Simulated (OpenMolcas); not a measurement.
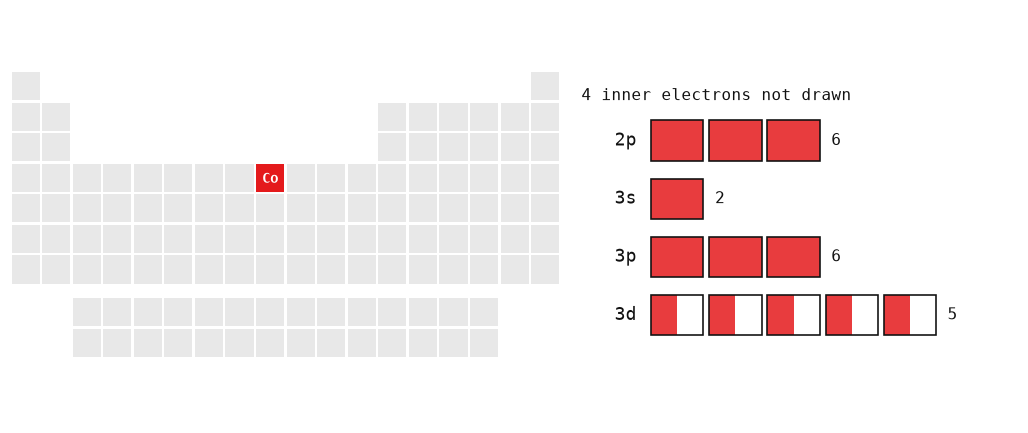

Left, the place of cobalt in the periodic table; right, the outer shells of the leading configuration of the lowest level: a box for each of the 2l + 1 orbitals, shaded by the share of the shell that is filled, with the electron count at the right.

Co⁴⁺: multiconfigurational calculation (part 1 of 2)

- system: Co⁴⁺, among 6 point charges of −2 e at 2.09 Å, trigonal prism (D3h), axial distortion 1.16, whose field is part of the energies.
- method: state-averaged CASSCF, active space 5 electrons in the shell 3d, basis ANO-RCC-VDZP, DKH2 scalar Hamiltonian, spin-orbit coupling by RASSI with atomic mean-field integrals (OpenMolcas)

### Key numbers

```tsv
quantity	value
outcome	converged
energy of the lowest spin-free term	−1400.18978 hartree
energy of the lowest spin-orbit level	−1400.19001 hartree
largest spread among components of a term	0.0 cm⁻¹
hardware	1 thread of Arm Neoverse V1, 24 GiB of memory available, shared host
wall time	25 s
```

### Remarks

Without dynamic correlation the splittings between terms come out too large, often by 20 to 50 %. Limits: point charges lack covalency, field too small at true ligand charges; small active space favours high spin, ground spin may be wrong.

### Input file
```
&GATEWAY
Coord
1

Co 0.0 0.0 0.0
Basis=ANO-RCC-VDZP
Group=NoSym
NoMove
AngMom=0.0 0.0 0.0
AMFI
XField
6 Angstrom 0
1.751947 0.000000 1.139641 -2.000000
-0.875973 1.517230 1.139641 -2.000000
-0.875973 -1.517230 1.139641 -2.000000
1.751947 0.000000 -1.139641 -2.000000
-0.875973 1.517230 -1.139641 -2.000000
-0.875973 -1.517230 -1.139641 -2.000000
&SEWARD
&RASSCF
FileOrb=start.orb
Symmetry=1
Spin=6
nActEl=5 0 0
Inactive=9
Ras2=5
CIRoot=1 1 1
SDav=1
CIMx=300
Iter=120 100
PrWF=0.3
OrbListing=Nothing
MaxOrb=0
>>> COPY $Project.JobIph JOB001
&RASSCF
FileOrb=start.orb
Symmetry=1
Spin=4
nActEl=5 0 0
Inactive=9
Ras2=5
CIRoot=24 24 1
SDav=24
CIMx=300
Iter=120 100
PrWF=0.3
OrbListing=Nothing
MaxOrb=0
>>> COPY $Project.JobIph JOB002
&RASSCF
FileOrb=start.orb
Symmetry=1
Spin=2
nActEl=5 0 0
Inactive=9
Ras2=5
CIRoot=75 75 1
SDav=75
CIMx=300
Iter=120 100
PrWF=0.3
OrbListing=Nothing
MaxOrb=0
>>> COPY $Project.JobIph JOB003
&RASSI
NrOfJobIphs=3 1 24 75
1
1 2 3 4 5 6 7 8 9 10 11 12 13 14 15 16 17 18 19 20 21 22 23 24
1 2 3 4 5 6 7 8 9 10 11 12 13 14 15 16 17 18 19 20 21 22 23 24 25 26 27
28 29 30 31 32 33 34 35 36 37 38 39 40 41 42 43 44 45 46 47 48 49 50 51
52 53 54 55 56 57 58 59 60 61 62 63 64 65 66 67 68 69 70 71 72 73 74 75
IphNames
JOB001
JOB002
JOB003
EJob
SpinOrbit
DIPRint=1.0
SOCoupling=1000.0
Subsets=2
Property=9
'ANGMOM' 1 'ANGMOM' 2 'ANGMOM' 3 'MLTPL  1' 1 'MLTPL  1' 2 'MLTPL  1' 3
'AMFI' 1 'AMFI' 2 'AMFI' 3
SOProperty=3
'ANGMOM' 1 'ANGMOM' 2 'ANGMOM' 3
```

The file start.orb holds starting orbitals from an earlier step. A driver script formed the levels outside the program, from RASSI's spin-orbit matrix and the active-space energies, averaged over the components of each term or state.

Command:
```bash
OMP_NUM_THREADS=1 MOLCAS_MEM=1689 MOLCAS_PROJECT=a pymolcas a.inp > a.log  # once for each step of the input, in one work folder
```

### Output (extracts)
```
--- SEWARD ---
Basis set label: CO.ANO-RCC...5S4P2D1F.

      Electronic valence basis set:
      ------------------
      Associated Effective Charge  27.000000 au
      Associated Actual Charge     27.000000 au
      Nuclear Model: Point charge

      Shell  nPrim  nBasis  Cartesian Spherical Contaminant
         s      21       5        X
         p      15       4        X
         d      10       2                 X
         f       6       1                 X
                  Relativistic Douglas-Kroll-Hess integrals:
                    - DKH order of Hamiltonian: 2
                    - DKH order of Properties : 0
                  Atomic mean-field integrals
--- RASSCF ---
Wave function specifications:
      -----------------------------

      Number of closed shell electrons          18
      Number of electrons in active shells       5
      Max number of holes in RAS1 space          0
      Max nr of electrons in RAS3 space          0
      Number of inactive orbitals                9
      Number of active orbitals                  5
      Number of secondary orbitals              20
      Spin quantum number                      2.5
      State symmetry                             1
Orbital specifications:
      -----------------------

      Symmetry species                           1
                                                 a
      Frozen orbitals                            0
      Inactive orbitals                          9
      Active orbitals                            5
      RAS1 orbitals                              0
      RAS2 orbitals                              5
      RAS3 orbitals                              0
      Secondary orbitals                        20
      Deleted orbitals                           0
      Number of basis functions                 34
      Number of CSFs                             1
      Number of root(s) required                 1
      Iter CI   SX   CI       RASSCF       Energy    max ROT     max BLB   max BLB  Level Ln srch  Step   QN
          iter iter root      energy       change     param      element    value   shift minimum  type update
 Nr of preliminary CI iterations:   1
      Total energies have been shifted. Add                -1000.00 au
        1   1    7    1  -399.42151879    0.00E+00   2.20E-01*   8  21 1 -7.21E-01*  0.00   0.00    SX    NO
        2   1    6    1  -400.16004014   -7.39E-01*  2.75E-02    9  22 1  3.23E-01*  0.09   0.00    SX    NO
        3   1    6    1  -400.18598051   -2.59E-02* -2.34E-02    8  21 1 -4.85E-02*  0.00   0.00    SX    NO
        4   1    6    1  -400.18880542   -2.82E-03* -1.07E-02    9  22 1  3.75E-02*  0.03   0.00    SX    NO
        5   1    6    1  -400.18951977   -7.14E-04* -3.71E-03    8  21 1 -1.79E-02*  0.00   0.66    QN   YES
        6   1    4    1  -400.18977620   -2.56E-04* -1.84E-04    4  21 1  1.41E-04*  0.01   1.01    QN   YES
        7   1    4    1  -400.18977624   -3.91E-08*  1.11E-04   12  16 1 -8.64E-05   0.01   0.77    QN   YES
        8   1    4    1  -400.18977625   -8.46E-09  -1.88E-05   12  16 1  1.88E-05   0.01   0.81    QN   YES
      Convergence after  8 iterations
        9   1    4    1  -400.18977625   -9.36E-10  -1.88E-05    8  10 1 -3.41E-06   0.01   0.81    QN   YES
      Natural orbitals and occupation numbers for root  1
      sym 1:   1.000000   1.000000   1.000000   1.000000   1.000000
::    RASSCF root number  1 Total energy:  -1400.18977625
--- RASSCF ---
Wave function specifications:
      -----------------------------

      Number of closed shell electrons          18
      Number of electrons in active shells       5
      Max number of holes in RAS1 space          0
      Max nr of electrons in RAS3 space          0
      Number of inactive orbitals                9
      Number of active orbitals                  5
      Number of secondary orbitals              20
      Spin quantum number                      1.5
      State symmetry                             1
Orbital specifications:
      -----------------------

      Symmetry species                           1
                                                 a
      Frozen orbitals                            0
      Inactive orbitals                          9
      Active orbitals                            5
      RAS1 orbitals                              0
      RAS2 orbitals                              5
      RAS3 orbitals                              0
      Secondary orbitals                        20
      Deleted orbitals                           0
      Number of basis functions                 34
      Number of CSFs                            24
      Number of root(s) required                24
      Iter CI   SX   CI       RASSCF       Energy    max ROT     max BLB   max BLB  Level Ln srch  Step   QN
          iter iter root      energy       change     param      element    value   shift minimum  type update
 Nr of preliminary CI iterations:   1
      Total energies have been shifted. Add                -1000.00 au
        1   1    6    0  -399.94449693    0.00E+00   1.41E-02   14  27 1 -2.53E-02*  0.01   0.00    SX    NO
        2   1    5    0  -399.94562276   -1.13E-03* -4.90E-03    9  21 1 -2.05E-02*  0.00   0.00    SX    NO
        3   1    5    0  -399.94579174   -1.69E-04* -2.84E-03    9  21 1  8.56E-03*  0.00   0.00    SX    NO
        4   1    5    0  -399.94583609   -4.43E-05* -1.46E-03    9  21 1 -4.72E-03*  0.00   0.00    SX    NO
        5   1    5    0  -399.94584837   -1.23E-05* -5.05E-04    9  21 1  2.46E-03*  0.00   0.66    QN   YES
        6   1    3    0  -399.94585304   -4.67E-06*  4.85E-06    7  22 1  3.39E-06   0.00   1.00    QN   YES
        7   1    3    0  -399.94585304   -2.09E-11  -2.28E-06   12  16 1  1.81E-06   0.00   0.79    QN   YES
      Convergence after  7 iterations
        8   1    3    0  -399.94585304   -1.82E-12  -2.28E-06    9  21 1 -3.01E-07   0.00   0.79    QN   YES
      Natural orbitals and occupation numbers for root  1
      sym 1:   1.022405   0.746101   1.254101   0.977595   0.999798
      Natural orbitals and occupation numbers for root  2
      sym 1:   1.022405   0.977595   1.254101   0.746101   0.999798
      Natural orbitals and occupation numbers for root  3
      sym 1:   1.000000   1.000000   1.000000   1.000000   1.000000
::    RASSCF root number  1 Total energy:  -1399.99804714
::    RASSCF root number  2 Total energy:  -1399.99804714
::    RASSCF root number  3 Total energy:  -1399.99742561
::    RASSCF root number  4 Total energy:  -1399.99737356
::    RASSCF root number  5 Total energy:  -1399.99737356
::    RASSCF root number  6 Total energy:  -1399.99699843
::    RASSCF root number  7 Total energy:  -1399.99699573
::    RASSCF root number  8 Total energy:  -1399.99699573
::    RASSCF root number  9 Total energy:  -1399.99699176
::    RASSCF root number 10 Total energy:  -1399.96723540
::    RASSCF root number 11 Total energy:  -1399.96723540
::    RASSCF root number 12 Total energy:  -1399.96705032
::    RASSCF root number 13 Total energy:  -1399.95131732
::    RASSCF root number 14 Total energy:  -1399.95131732
::    RASSCF root number 15 Total energy:  -1399.95042584
::    RASSCF root number 16 Total energy:  -1399.94979272
::    RASSCF root number 17 Total energy:  -1399.94979272
::    RASSCF root number 18 Total energy:  -1399.86735263
::    RASSCF root number 19 Total energy:  -1399.86735263
::    RASSCF root number 20 Total energy:  -1399.86721135
::    RASSCF root number 21 Total energy:  -1399.86721135
::    RASSCF root number 22 Total energy:  -1399.86700372
::    RASSCF root number 23 Total energy:  -1399.86699834
::    RASSCF root number 24 Total energy:  -1399.86692720
--- RASSCF ---
Wave function specifications:
      -----------------------------

      Number of closed shell electrons          18
      Number of electrons in active shells       5
      Max number of holes in RAS1 space          0
      Max nr of electrons in RAS3 space          0
      Number of inactive orbitals                9
      Number of active orbitals                  5
      Number of secondary orbitals              20
      Spin quantum number                      0.5
      State symmetry                             1
Orbital specifications:
      -----------------------

      Symmetry species                           1
                                                 a
      Frozen orbitals                            0
      Inactive orbitals                          9
      Active orbitals                            5
      RAS1 orbitals                              0
      RAS2 orbitals                              5
      RAS3 orbitals                              0
      Secondary orbitals                        20
      Deleted orbitals                           0
      Number of basis functions                 34
      Number of CSFs                            75
      Number of root(s) required                75
      Iter CI   SX   CI       RASSCF       Energy    max ROT     max BLB   max BLB  Level Ln srch  Step   QN
          iter iter root      energy       change     param      element    value   shift minimum  type update
 Nr of preliminary CI iterations:   1
      Total energies have been shifted. Add                -1000.00 au
        1   1    5    0  -399.80031915    0.00E+00  -7.05E-03   12  25 1 -1.27E-02*  0.00   0.00    SX    NO
        2   1    5    0  -399.80073181   -4.13E-04* -2.47E-03    9  21 1 -1.25E-02*  0.00   0.00    SX    NO
        3   1    5    0  -399.80079426   -6.25E-05* -1.43E-03    9  21 1  5.22E-03*  0.00   0.00    SX    NO
        4   1    5    0  -399.80081064   -1.64E-05* -7.34E-04    9  21 1 -2.88E-03*  0.00   0.00    SX    NO
        5   1    5    0  -399.80081514   -4.50E-06* -2.53E-04    9  21 1  1.49E-03*  0.00   0.66    QN   YES
        6   1    3    0  -399.80081684   -1.70E-06*  7.41E-07    5  21 1 -9.20E-07   0.00   1.00    QN   YES
        7   1    2    0  -399.80081684   -1.14E-12  -3.94E-07   12  16 1  2.35E-07   0.00   0.60    QN   YES
      Convergence after  7 iterations
        8   1    2    0  -399.80081684    1.14E-12  -3.94E-07   12  16 1 -8.81E-08   0.00   0.60    QN   YES
      Natural orbitals and occupation numbers for root  1
      sym 1:   1.198088   0.900957   0.999932   0.900955   1.000068
      Natural orbitals and occupation numbers for root  2
      sym 1:   1.198088   0.900955   1.000068   0.900957   0.999932
      Natural orbitals and occupation numbers for root  3
      sym 1:   1.133109   0.916622   1.041653   0.913199   0.995416
::    RASSCF root number  1 Total energy:  -1399.91610231
::    RASSCF root number  2 Total energy:  -1399.91610231
::    RASSCF root number  3 Total energy:  -1399.91581989
::    RASSCF root number  4 Total energy:  -1399.91581989
::    RASSCF root number  5 Total energy:  -1399.91578343
::    RASSCF root number  6 Total energy:  -1399.91576980
::    RASSCF root number  7 Total energy:  -1399.91566006
::    RASSCF root number  8 Total energy:  -1399.91566006
::    RASSCF root number  9 Total energy:  -1399.91558188
::    RASSCF root number 10 Total energy:  -1399.91558188
::    RASSCF root number 11 Total energy:  -1399.91542014
::    RASSCF root number 12 Total energy:  -1399.91521147
::    RASSCF root number 13 Total energy:  -1399.91521146
::    RASSCF root number 14 Total energy:  -1399.88072679
::    RASSCF root number 15 Total energy:  -1399.88072678
::    RASSCF root number 16 Total energy:  -1399.87850626
::    RASSCF root number 17 Total energy:  -1399.87850626
::    RASSCF root number 18 Total energy:  -1399.87809741
::    RASSCF root number 19 Total energy:  -1399.87291402
::    RASSCF root number 20 Total energy:  -1399.87265245
::    RASSCF root number 21 Total energy:  -1399.87262649
::    RASSCF root number 22 Total energy:  -1399.87223266
::    RASSCF root number 23 Total energy:  -1399.87223266
::    RASSCF root number 24 Total energy:  -1399.87055382
::    RASSCF root number 25 Total energy:  -1399.87055381
::    RASSCF root number 26 Total energy:  -1399.85437716
::    RASSCF root number 27 Total energy:  -1399.85437716
::    RASSCF root number 28 Total energy:  -1399.85325781
::    RASSCF root number 29 Total energy:  -1399.85324826
::    RASSCF root number 30 Total energy:  -1399.85320817
```

(Continued in part 2.)
